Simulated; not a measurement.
System: ScF$_{3}$, space group Pm-3m (No. 221), 4 atoms in the cell.

```xyz
4
Lattice="4.0298 0.0000 0.0000 0.0000 4.0298 0.0000 0.0000 0.0000 4.0298" Properties=species:S:1:pos:R:3 pbc="T T T"
Sc    0.0000    0.0000    0.0000
F     2.0149    0.0000    0.0000
F     0.0000    2.0149    0.0000
F     0.0000    0.0000    2.0149
```

DFT, dielectric-dependent PBE0 (fraction 1/eps_inf of PBE), plane waves, PAW, no spin polarisation, 4×4×4 k mesh, 420 eV cutoff.

What will the density of states look like?

There is a gap; over the k points computed it is 12.36 eV (indirect; the smallest direct gap is 12.85 eV). The upper group of valence states starts about 3.3 eV under the valence-band top (which lies at −6.2 eV on this axis), with a gap beneath it; it holds about 18 electrons a cell.

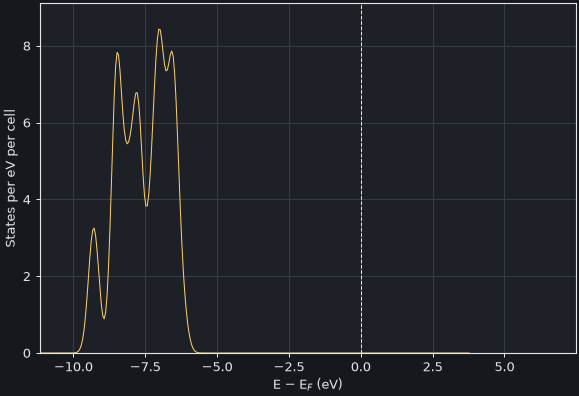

Density of states. Energies are counted from the Fermi level, put mid-gap where there is a gap. The curve is built from the levels of the k mesh with Gaussians 0.4 eV wide, which also blur the band edges.

Timing: the run behind this (4 atoms in its input) took 33 s on 4 threads of Intel Xeon Platinum 8259CL (Skylake/Cascade Lake), with a peak memory of 1 GiB. The host was shared, so the time is rough. The program was a development build.
